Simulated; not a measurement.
The numbers below are computed, except where a source is named.
Ionisation ladder of polonium, from Po to Po21+. Each ion is in the ground configuration listed by NIST, and IE = E(next ion) - E(this ion). Level of theory: scalar-relativistic Kohn-Sham, exchange-only LDA, spin-polarised, spherical densities, point nucleus; open shells are filled with parallel spins first (spin-orbit coupling, left out, can overturn this in heavy ions) (a radial shooting solver on a logarithmic mesh with Libxc functionals).

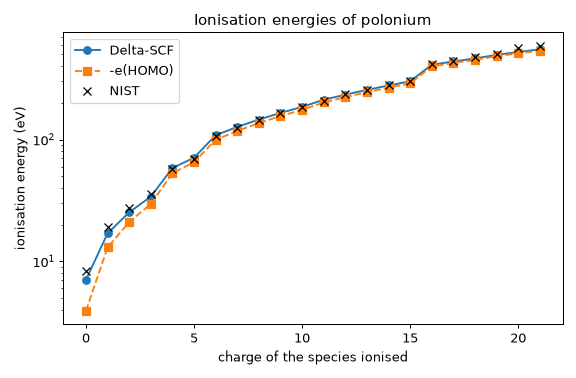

| species | configuration | IE, Delta-SCF (eV) | -e(HOMO) (eV) | HOMO | <r> HOMO (bohr) | IE, NIST (eV) | kind | error (eV) |
|---|---|---|---|---|---|---|---|---|
| Po | [Hg] 6p4 | 7.072 | 3.922 | 6p down | 2.90 | 8.418 | exp. | -1.346 |
| Po+ | [Hg] 6p3 | 16.980 | 13.018 | 6p up | 2.64 | 19 | semi-emp. | -2.320 |
| Po2+ | [Hg] 6p2 | 25.306 | 21.066 | 6p up | 2.49 | 27 | semi-emp. | -1.994 |
| Po3+ | [Hg] 6p1 | 34.030 | 29.641 | 6p up | 2.38 | 36 | theory | -1.970 |
| Po4+ | [Hg] | 58.351 | 52.890 | 6s | 1.89 | 57 | theory | +1.351 |
| Po5+ | [Xe] 4f14 5d10 6s1 | 71.035 | 65.340 | 6s up | 1.84 | 69 | theory | +1.935 |
| Po6+ | [Xe] 4f14 5d10 | 108.55 | 99.567 | 5d | 1.14 | 108 | theory | +0.6 |
| Po7+ | [Xe] 4f14 5d9 | 127.02 | 117.74 | 5d down | 1.11 | 125 | theory | +2.0 |
| Po8+ | [Xe] 4f14 5d8 | 146.04 | 136.51 | 5d down | 1.09 | 146 | theory | -0.1 |
| Po9+ | [Xe] 4f14 5d7 | 165.55 | 155.79 | 5d down | 1.07 | 166 | theory | -0.5 |
| Po10+ | [Xe] 4f14 5d6 | 185.45 | 175.53 | 5d down | 1.05 | 186 | theory | -0.6 |
| Po11+ | [Xe] 4f14 5d5 | 212.22 | 201.70 | 5d up | 1.03 | 209 | theory | +3.2 |
| Po12+ | [Xe] 4f14 5d4 | 233.74 | 223.01 | 5d up | 1.01 | 235 | theory | -1.3 |
| Po13+ | [Xe] 4f14 5d3 | 255.67 | 244.76 | 5d up | 0.998 | 257 | theory | -1.3 |
| Po14+ | [Xe] 4f14 5d2 | 277.97 | 266.89 | 5d up | 0.983 | 281 | theory | -3.0 |
| Po15+ | [Xe] 4f14 5d1 | 300.57 | 289.37 | 5d up | 0.968 | 304 | theory | -3.4 |
| Po16+ | [Xe] 4f14 | 411.59 | 398.97 | 5p | 0.845 | 416 | theory | -4.4 |
| Po17+ | [Kr] 4d10 4f14 5s2 5p5 | 437.47 | 424.82 | 5p down | 0.837 | 444 | theory | -6.5 |
| Po18+ | [Kr] 4d10 4f14 5s2 5p4 | 463.29 | 450.72 | 5p down | 0.828 | 473 | theory | -9.7 |
| Po19+ | [Kr] 4d10 4f14 5s2 5p3 | 496.06 | 482.89 | 5p up | 0.821 | 502 | theory | -5.9 |
| Po20+ | [Kr] 4d10 4f14 5s2 5p2 | 523.10 | 509.91 | 5p up | 0.813 | 560 | theory | -36.9 |
| Po21+ | [Kr] 4d10 4f14 5s2 5p1 | 550.08 | 536.98 | 5p up | 0.805 | 590 | theory | -39.9 |

Reference values: NIST Atomic Spectra Database (exp. = measured, semi-emp. = semi-empirical, theory = theoretical value adopted there). Errors are taken from the NIST values before rounding. The ionisation energy per charge of the ion left behind rises most, in proportion, at Po4+ ([Hg]), from 8.507 to 11.670 eV. Against the entries that are not theoretical the mean signed error is -11.8 % and the largest -16.0 %. Open shells are spherical and high-spin; term and fine-structure splittings are not resolved. Spin-orbit splitting is averaged out at the scalar-relativistic level.

Time and hardware: 23 timed runs behind this needed 0.27 to 0.36 s of wall time each (median 0.3 s), on one thread (processor not recorded).
